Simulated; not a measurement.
# Single-point calculation, with input and output: Sn₂Pt (charge −0.5)

Sn₂Pt (Fm-3m, 3 atoms in the cell, total charge −0.5), computed with DFT r2SCAN, scalar-relativistic, plane waves, PAW, no spin polarisation.

The structure derives from an entry of the Crystallography Open Database. Figures and captions count atoms from 1; the log counts them from 0 in places.

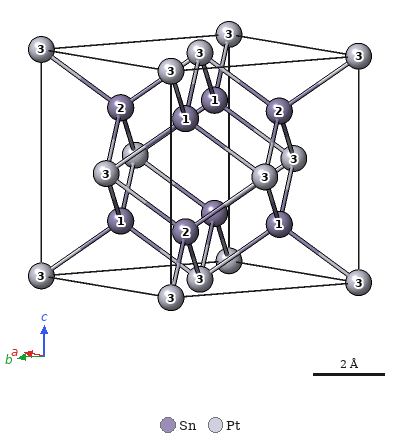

**Figure 1.** The input geometry (ball-and-stick view of the cell 4 times as large as that of the calculation, set on its symmetry axes, seen at an oblique angle; atoms are numbered from 1 in the order of the input). Near neighbours in the crystal (not all of them lie inside the picture): Sn has 4 Pt at 2.78 Å; Pt has 8 Sn at 2.78 Å.

## Input file
```yaml
crystal:
  lattice:
    - [0.0, 3.2125, 3.2125]
    - [3.2125, 0.0, 3.2125]
    - [3.2125, 3.2125, 0.0]
  atoms:
    - { symbol: Sn, position: [0.25, 0.25, 0.25] }
    - { symbol: Sn, position: [0.75, 0.75, 0.75] }
    - { symbol: Pt, position: [0.0, 0.0, 0.0] }
total_charge: -0.5
basis:
  ecutwfc: 500
  fft_grid_basis: typed
kpoints:
  mp_grid: { grid: [10, 10, 10] }
hamiltonian:
  xc: r2scan
scf:
  occupations: { method: gaussian, width: 0.05 }
output:
  forces: true
  stress: true
  eigenvalues: true
  bader: true
  write_density: true
  volumetric_format: npy
```

Run on 1 thread of Intel Xeon (Granite Rapids), 128 GiB of memory available, shared host.

Command:
```bash
dft run input.yaml --threads 1 --pin off --max-ram 2560MiB --backend cpu --events-out ev --progress --plain --runs-dir out
```

## The program's output
```
Engine: dft, x86_64-unknown-linux-gnu
Pseudopotentials: kind: paw
Pseudopotential: Sn, paw, valence charge 14, recommended cutoff 500 eV (meta_gga), Sn.paw
Pseudopotential: Pt, paw, valence charge 18, recommended cutoff 500 eV (meta_gga), Pt.paw
Functional definition: r2SCAN
  parameter k0 = 0.174
  parameter k1 = 0.065
  parameter a1 = 4.9479
  exchange = r2scan_x(k0 = k0, k1 = k1, a1 = a1)
  correlation = r2scan_c
Crystal: 3 atoms, lattice volume = 66.307 Å³
Basis set: ecut = 500 eV, 1687 PW (Γ), exchange–correlation on 144×144×144 points (64 copies of the dense FFT grid, shifted against one another)
Bands: 28, of which v1, the nominal top of the filled ones, is band 23 counted from 1 (22 counted from 0)
Symmetry: 48 space group operations
Space group: Fm-3m (ITA 225), of the structure as read, at distance tolerance 4.0e-5 Å
k-points: 47 of 1000
Non-local potential: Sn, projectors of the file, l = 0: 2, l = 1: 2, l = 2: 2, l = 3: 2
Non-local potential: Pt, projectors of the file, l = 0: 3, l = 1: 2, l = 2: 2, l = 3: 1
PAW form: soft (Blöchl's): semilocal exchange-correlation on the pseudo side does not see the compensation charge
PAW frozen core: Sn, regenerated for the run's functional (the file was generated under x = pbe(κ = 0.804, μ = 0.2195149727645171), c = pbe(β = 0.06672455060314922))
PAW frozen core: Pt, regenerated for the run's functional (the file was generated under x = pbe(κ = 0.804, μ = 0.2195149727645171), c = pbe(β = 0.06672455060314922))
PAW one-centre angular grid: Sn, 590 points (default); XC on 249 of its mesh's 2787 points in the sphere
PAW one-centre angular grid: Pt, 590 points (default); XC on 160 Gauss nodes
Initial density: superposition of atomic densities (neutral atoms scaled as one to the charged cell's electrons: chi_scale 0, normalization atom), corrected by the library's trained network
Initial wavefunctions: pseudopotential atomic-orbital guess
Functional: x = r2scan, c = r2scan; τ floored in thin density (d = 2e-4 eV/Å³)
SCF iter   1: F=—  HF=-24608.180504 eV  |F-HF|=—  |Δ(HF+E_count)|=         —  Δρ=3.26e-2  dr2=8.26e-1  dr2_τ=2.89e-2  ethr=1.77e-3  ⟨swp⟩=6.4  Hψ=5628  notcnv=0
preconditioner: auto → none  [insulator: Δε(μ)=0.147 eV  Ē_g=17.392 eV  σ=0.050 eV  W_gap=0.95  n_scr=14 (ndim 8)  ℏωp=28.3 eV  f_vac=0.042  D(μ)=0.31/eV (n_scr^D=0)  ε∞_Penn≈3.6]
SCF iter   2: F=—  HF=-24608.091814 eV  |F-HF|=—  |Δ(HF+E_count)|=   8.87e-2  Δρ=2.45e-2  dr2=7.07e-1  dr2_τ=1.19e-1  ethr=1.77e-3  ⟨swp⟩=2.1  Hψ=2932  notcnv=0  defer=23
preconditioner: auto → LDOS  [metal: Δε(μ)=0.041 eV  Ē_g=17.748 eV  σ=0.050 eV  W_gap=0.40  n_scr=14 (ndim 8)  ℏωp=28.3 eV  f_vac=0.036  D(μ)=2.97/eV (n_scr^D=26)  β→1.0]
SCF iter   3: F=—  HF=-24607.947819 eV  |F-HF|=—  |Δ(HF+E_count)|=   1.44e-1  Δρ=4.05e-3  dr2=1.73e-2  dr2_τ=1.91e-4  ethr=1.52e-3  ⟨swp⟩=2.0  Hψ=1853  notcnv=0  defer=25
SCF iter   4: F=—  HF=-24607.946354 eV  |F-HF|=—  |Δ(HF+E_count)|=   1.46e-3  Δρ=1.61e-3  dr2=2.43e-3  dr2_τ=6.80e-5  ethr=3.72e-5  ⟨swp⟩=1.5  Hψ=1648  notcnv=0  defer=25
SCF iter   5: F=—  HF=-24607.946694 eV  |F-HF|=—  |Δ(HF+E_count)|=   3.40e-4  Δρ=5.49e-4  dr2=2.12e-4  dr2_τ=1.46e-5  ethr=5.22e-6  ⟨swp⟩=2.8  Hψ=2199  notcnv=0  defer=25
SCF iter   6: F=—  HF=-24607.946742 eV  |F-HF|=—  |Δ(HF+E_count)|=   4.79e-5  Δρ=5.85e-5  dr2=3.92e-6  dr2_τ=8.99e-8  ethr=4.56e-7  ⟨swp⟩=2.0  Hψ=1725  notcnv=0  defer=25
SCF iter   7: F=—  HF=-24607.946740 eV  |F-HF|=—  |Δ(HF+E_count)|=   2.49e-6  Δρ=1.60e-5  dr2=1.81e-7  dr2_τ=1.92e-8  ethr=8.43e-9  ⟨swp⟩=2.0  Hψ=2116  notcnv=0  defer=25
SCF iter   8: F=-24607.946740 eV  HF=-24607.946740 eV  |F-HF|=3.84e-9  |Δ(HF+E_count)|=   1.92e-8  Δρ=3.49e-6  dr2=8.20e-9  dr2_τ=9.89e-10  ethr=2.15e-10  ⟨swp⟩=7.9  Hψ=6111  notcnv=0
SCF 1 converged in 8 iterations: F = -24607.946740 eV  dr2 = 8.20e-9
  greatest PAW one-centre occupation: 1.000 electrons in one spin orbital (limit 2), on the Pt atom at site 2 (counted from 0), in its partial waves of l = 0
SCF converged after 8 iterations
Free energy (F): -24607.946740 eV
Harris-Foulkes:  -24607.946740 eV  (|F-HF|=3.84e-9)
Internal energy: -24607.944361 eV  (E = F + TS)
E sigma→0 (E₀):  -24607.945551 eV
Entropy (-TS):   -0.002378 eV (-0.793 meV/atom)
Fermi energy:    15.072918 eV
--- Per-component energies (eV) ---
  E_band       = -392.829564
  E_kinetic    = 1023.928402
  E_local      = -3795.517440  (includes V_loc(G=0)·N_el)
  E_nonlocal   = 137.315083
  E_hartree    = 1897.387879
  E_xc         = -1006.887858
  E_vxc        = -558.129815  (∫ρ·V_xc dr)
  E_paw        = -17802.238872  (= ΣΔE_a)
  E_vpaw       = -1031.130952  (= ΣTr[D̂ρ^β])
  E_aug_tail   = 0.000137  (compensation charges beyond the density's cutoff)
  E_vtau       = 35.934985  (kinetic-family band-sum trace: ∫τ·v_τ [+ j·A + Jᵃ·Aᵃ] dr)
  E_ewald      = -5063.170839
  E_core_change = 1.239145  (= ΣΔE_core)
  E_smearing   = -0.002378  (= −TS)
  E_closure    = 0.000000  (closes the sum)
  E_deformation_potential = -9.938427  (in the stress; not in F)
  Σ components = -24607.946740   (vs F -24607.946740, Δ=0.00e0)
--- Forces (eV/Å), atoms counted from 1 ---
  atom   1  Sn     0.00000000     0.00000000     0.00000000
  atom   2  Sn     0.00000000     0.00000000    -0.00000000
  atom   3  Pt    -0.00000000     0.00000000     0.00000000
  max |Σ_I F_I| component: 5.55e-17 eV/Å
--- Stress (GPa, compression-positive) ---
        4.237548      -0.000000      -0.000000
       -0.000000       4.237548      -0.000000
        0.000000      -0.000000       4.237548
  P = ⅓ Tr σ = 4.2375 GPa (42.375 kbar)
--- Band table (eV; the first three rows and the last of 47) ---
  k-point 0: bands = ["-86.4551", "-40.0935", "-40.0935", "-40.0935", "-8.1562", "-8.1562", "-8.0465", "-8.0465", "-8.0465", "-7.8908", "-7.8908", "-7.8908", "-7.7639", "-7.7639", "2.0946", "8.9207", "8.9207", "8.9207", "10.6891", "10.6891", "11.7967", "17.0641", "17.0641", "17.0641", "17.3174", "17.3174", "17.3174", "18.6713"]
  k-point 1: bands = ["-86.4551", "-40.0936", "-40.0936", "-40.0936", "-8.1467", "-8.1467", "-8.0452", "-8.0425", "-8.0425", "-7.8943", "-7.8943", "-7.8931", "-7.7738", "-7.7738", "2.2202", "8.5687", "8.9770", "8.9770", "10.6594", "10.6594", "12.1575", "15.3482", "16.3300", "16.3300", "17.7241", "17.7241", "17.7537", "18.6144"]
  k-point 2: bands = ["-86.4551", "-40.0938", "-40.0936", "-40.0936", "-8.1193", "-8.1193", "-8.0396", "-8.0309", "-8.0309", "-7.9046", "-7.9046", "-7.9014", "-7.8026", "-7.8026", "2.5909", "7.8385", "9.1244", "9.1244", "10.6020", "10.6020", "12.4717", "14.0182", "15.4428", "15.4428", "17.2377", "17.7144", "17.7144", "18.9723"]
  k-point 46: bands = ["-86.4551", "-40.0942", "-40.0940", "-40.0937", "-8.0842", "-8.0516", "-8.0421", "-7.9990", "-7.9632", "-7.9609", "-7.9383", "-7.9065", "-7.8813", "-7.8345", "5.8417", "6.1975", "7.7259", "8.9094", "10.4428", "10.5772", "10.7063", "10.8188", "12.0978", "15.9594", "17.9124", "18.4144", "20.4545", "21.3956"]
--- Bader charges: 3 sites ---
  site symbol  charge [e]  shift [e]
     0     Sn      0.4684     0.0005
     1     Sn      0.4684     0.0005
     2     Pt     -1.4368     0.0011
  estimated error of the sums over rays = 2.5e-4 e
```

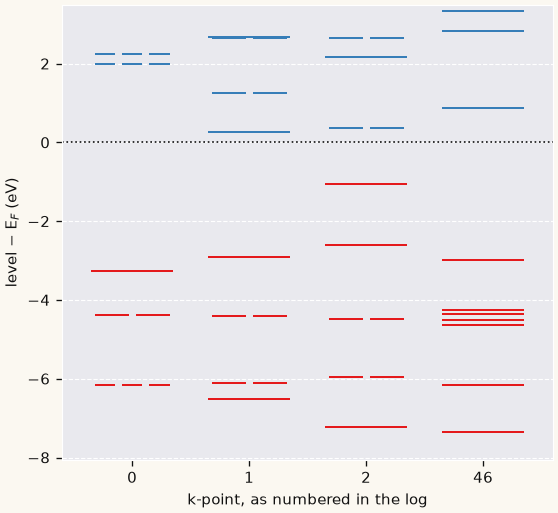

**Figure 2.** Kohn–Sham levels near the Fermi level (dotted) at the few k-points that the log prints; levels within 0.02 eV of each other stand side by side. The system is metallic on the full mesh.

## Key numbers

| quantity | value |
| --- | --- |
| outcome | converged |
| space group (tolerance 0.01 Å) | Fm-3m (225) |
| electrons treated | 46.500 |
| free energy | −24607.9467 eV |
| Fermi energy | 15.073 eV |
| gap on the k-point mesh | none (metallic) |
| pressure | 4.24 GPa |
| largest force (length of the vector) | under 0.001 eV/Å |
| wall time | 22 s |
| peak memory | 0.69 GiB |

Spin–orbit coupling is left out, which matters for Pt.
